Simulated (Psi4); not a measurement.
**HBS (hydrogen boron sulfide), step by step**

Aim: a geometry optimisation (wB97X-D/cc-pVTZ), then the harmonic vibrations of HBS (hydrogen boron sulfide). Input form: an ASE script.

The results are computed with Psi4 1.11.

**Experimental background.**

NIST CCCBDB quotes, for the gas: dipole moment 1.3 D.

The runs below are set against these values where they give the same quantity.

## 1. Starting point

The species is HBS (3 atoms), meant as a singlet with charge 0. SMILES: `B=S`. Geometry: relaxed at GFN2-xTB (4 decimals). The run starts from this shape.

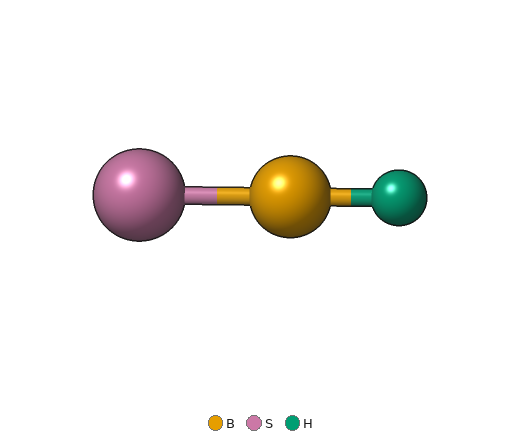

Viewed from a chosen angle; boron amber, sulfur pink, hydrogen teal.

## 2. A geometry optimisation at wB97X-D/cc-pVTZ (density fitting) (run 1)

bhs.sdf reads:

```

     RDKit          3D

  3  2  0  0  0  0  0  0  0  0999 V2000
   -0.0410   -0.0161    0.1425 B   0  0  0  0  0  0  0  0  0  0  0  0
    0.3953    0.1465   -1.3797 S   0  0  0  0  0  0  0  0  0  0  0  0
   -0.3543   -0.1304    1.2371 H   0  0  0  0  0  0  0  0  0  0  0  0
  2  1  2  0
  3  1  1  0
M  END
$$$$
```

run.py reads:

```python
import numpy as np
from ase.calculators.psi4 import Psi4
from ase.io import read
from ase.optimize import FIRE

a = read('bhs.sdf')
calc = Psi4(atoms=a, method='wb97x-d', basis='cc-pVTZ', memory='1600MB', num_threads=1, charge=0, multiplicity=1, label='calc', reference='rks')
a.calc = calc

opt = FIRE(a)
done = opt.run(fmax=0.05, steps=40)
print('converged:', done)
for s, p in zip(a.symbols, a.positions):
    print(f'{s:2s} {p[0]:12.6f} {p[1]:12.6f} {p[2]:12.6f}')
```

Run with:

```console
$ python run.py
```

calc.dat, cut to the lines that bear on the results:

```text
[...]
  Running in c1 symmetry.
[...]
  Nuclear repulsion =   31.795147711267855
[...]
  Multiplicity = 1
[...]
  Nalpha       = 11
  Nbeta        = 11
[...]
    Number of basis functions: 78
[...]
   @DF-RKS iter   1:  -423.62896469408417   -5.39334e-01   3.65542e-03 ADIIS/DIIS
[...]
   @DF-RKS iter   9:  -423.66165172760719   -3.38787e-11   9.49578e-09 DIIS
[...]
    Orbital Energies [Eh]
    ---------------------
    Doubly Occupied:
       1A    -89.047263     2A     -8.060754     3A     -6.919916
       4A     -6.006195     5A     -6.005698     6A     -6.005698
       7A     -0.828290     8A     -0.575086     9A     -0.465680
      10A     -0.380887    11A     -0.380887
[...]
  @DF-RKS Final Energy:  -423.66165172760719
   => Energetics <=
    Nuclear Repulsion Energy =             31.7951477112678553
    One-Electron Energy =                -646.6477462327725334
    Two-Electron Energy =                 212.9018753674568529
    DFT Exchange-Correlation Energy =     -21.7107762323390041
    Empirical Dispersion Energy =          -0.0001523412202871
    VV10 Nonlocal Energy =                  0.0000000000000000
    Total Energy =                       -423.6616517276071363
[...]
 Multipole Moments:
 ------------------------------------------------------------------------------------
     Multipole            Electronic (a.u.)      Nuclear  (a.u.)        Total (a.u.)
 ------------------------------------------------------------------------------------
 L = 1.  Multiply by 2.5417464519 to convert [e a0] to [Debye]
 Dipole X            :          0.1248027           -0.2928821           -0.1680794
 Dipole Y            :          0.0452846           -0.1076047           -0.0623201
 Dipole Z            :         -0.4361865            1.0227949            0.5866084
 Magnitude           :                                                    0.6133872
[...]
  -Total Gradient:
     Atom            X                  Y                   Z
    ------   -----------------  -----------------  -----------------
       1       -0.000095279794    -0.000093916736     0.000296035571
       2       -0.000074902105    -0.000002660807     0.000277056262
       3       -0.000081232128     0.000003633406     0.000304531366
[...]
```

On the terminal:

```text
Step     Time          Energy          fmax
FIRE:    0 hh:mm:ss   -11528.408574        0.815177
FIRE:    1 hh:mm:ss   -11528.416139        0.441503
FIRE:    2 hh:mm:ss   -11528.420022        0.308099
FIRE:    3 hh:mm:ss   -11528.417793        0.335093
FIRE:    4 hh:mm:ss   -11528.418224        0.310138
FIRE:    5 hh:mm:ss   -11528.418958        0.261796
FIRE:    6 hh:mm:ss   -11528.419778        0.193223
FIRE:    7 hh:mm:ss   -11528.420439        0.109190
FIRE:    8 hh:mm:ss   -11528.420749        0.016705
converged: True
B     -0.038398    -0.014614     0.133743
S      0.399604     0.147862    -1.394866
H     -0.359760    -0.132713     1.255977
```

Run time: 2.2 min. Hardware: 1 thread of Intel Xeon at 2.50GHz (Skylake/Cascade Lake), shared host; peak memory 0.59 GiB.

Step by step:

| step | energy from the first frame kept (eV) | largest force (eV/Å) |
| --- | --- | --- |
| 0 | 0.0000 | 0.8152 |
| 1 | -0.0076 | 0.4415 |
| 2 | -0.0114 | 0.3081 |
| 3 | -0.0092 | 0.3351 |
| 4 | -0.0096 | 0.3101 |
| 5 | -0.0104 | 0.2618 |
| 6 | -0.0112 | 0.1932 |
| 7 | -0.0119 | 0.1092 |
| 8 | -0.0122 | 0.0167 |

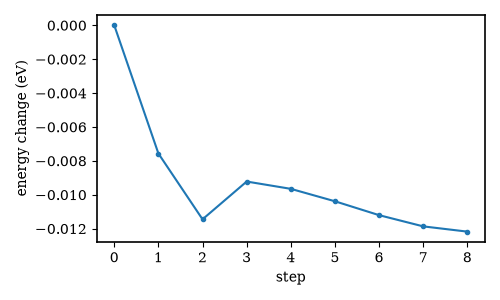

Energy along the run.

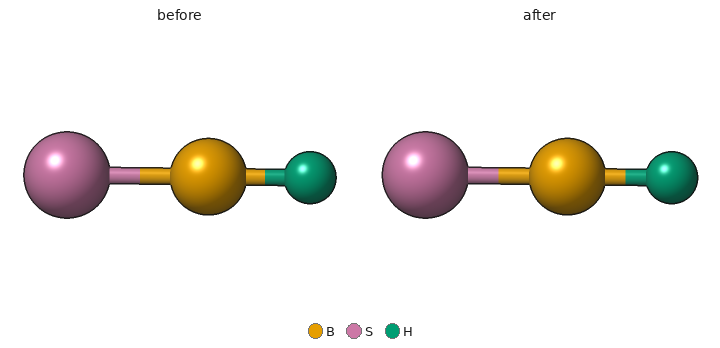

Before and after, at one scale.

After the run. Bond lengths: B1–S2 1.598 Å, B1–H3 1.173 Å. Angles: S2–B1–H3 179.9°.

## 3. The harmonic vibrations at wB97X-D/cc-pVTZ (density fitting) (run 2)

run.py reads:

```python
import numpy as np
from ase.calculators.psi4 import Psi4
from ase import Atoms
from ase.vibrations import Vibrations

atoms = Atoms(['B', 'S', 'H'], positions=[
    [-0.042052, -0.015923, 0.146525],
    [0.395950, 0.146553, -1.382084],
    [-0.363414, -0.134022, 1.268758],
])
calc = Psi4(atoms=atoms, method='wb97x-d', basis='cc-pVTZ', memory='1600MB', num_threads=1, charge=0, multiplicity=1, label='bhs', reference='rks')
atoms.calc = calc

vib = Vibrations(atoms, delta=0.02)
vib.run()
vib.summary()
```

Run with:

```console
$ python run.py
```

bhs.dat, cut to the lines that bear on the results:

```text
[...]
  Running in c1 symmetry.
[...]
  Nuclear repulsion =   31.737991309715635
[...]
  Multiplicity = 1
[...]
  Nalpha       = 11
  Nbeta        = 11
[...]
    Number of basis functions: 78
[...]
   @DF-RKS iter   1:  -423.62867165109515   -5.41054e-01   3.66300e-03 DIIS/ADIIS
[...]
   @DF-RKS iter   9:  -423.66146466480899   -3.15481e-11   9.98620e-09 DIIS
[...]
    Orbital Energies [Eh]
    ---------------------
    Doubly Occupied:
       1A    -89.047466     2A     -8.060957     3A     -6.921724
       4A     -6.006410     5A     -6.005894     6A     -6.005894
       7A     -0.828537     8A     -0.571768     9A     -0.465334
      10A     -0.381053    11A     -0.381053
[...]
  @DF-RKS Final Energy:  -423.66146466480899
   => Energetics <=
    Nuclear Repulsion Energy =             31.7379913097156354
    One-Electron Energy =                -646.5364147898397960
    Two-Electron Energy =                 212.8436370256735017
    DFT Exchange-Correlation Energy =     -21.7065220496507294
    Empirical Dispersion Energy =          -0.0001561607076085
    VV10 Nonlocal Energy =                  0.0000000000000000
    Total Energy =                       -423.6614646648089888
[...]
 Multipole Moments:
 ------------------------------------------------------------------------------------
     Multipole            Electronic (a.u.)      Nuclear  (a.u.)        Total (a.u.)
 ------------------------------------------------------------------------------------
 L = 1.  Multiply by 2.5417464519 to convert [e a0] to [Debye]
 Dipole X            :          0.1256770           -0.2928817           -0.1672046
 Dipole Y            :          0.0456096           -0.1076039           -0.0619943
 Dipole Z            :         -0.4574434            1.0415390            0.5840956
 Magnitude           :                                                    0.6107113
[...]
  -Total Gradient:
     Atom            X                  Y                   Z
    ------   -----------------  -----------------  -----------------
       1        0.002219348035     0.000757635003    -0.008969304111
       2        0.000009731715     0.000028214784     0.000424883734
       3       -0.002487686930    -0.000881446688     0.009453157578
[...]
```

The script printed:

```text
---------------------
  #    meV     cm^-1
---------------------
  0    2.1i     17.0i
  1    0.9i      7.2i
  2    0.4i      2.8i
  3    3.1      25.0
  4    3.3      26.2
  5   91.7     739.9
  6   91.8     740.7
  7  150.6    1215.1
  8  351.5    2835.0
---------------------
Zero-point energy: 0.346 eV
```

Run time: 4 min. Hardware: 1 thread of Intel Xeon at 2.50GHz (Skylake/Cascade Lake), shared host; peak memory 0.71 GiB.

## 4. Outcome

```
                                       quantity          value
run 1, wB97X-D/cc-pVTZ: total energy at the end  -423.66165 Eh
          run 1, wB97X-D/cc-pVTZ: dipole moment         1.56 D
            run 1, wB97X-D/cc-pVTZ: HOMO energy      -10.36 eV
            run 1, wB97X-D/cc-pVTZ: LUMO energy        0.64 eV
          run 1, wB97X-D/cc-pVTZ: HOMO–LUMO gap       11.01 eV
      run 1, wB97X-D/cc-pVTZ: dispersion energy   -0.40 kJ/mol
```

The optimisation (run 1, wB97X-D/cc-pVTZ) took 8 steps and changed the energy by -0.012 eV. Experiment gives 1.30 D for the dipole moment (NIST CCCBDB), so the computed value is 0.26 D (20 %) too high.
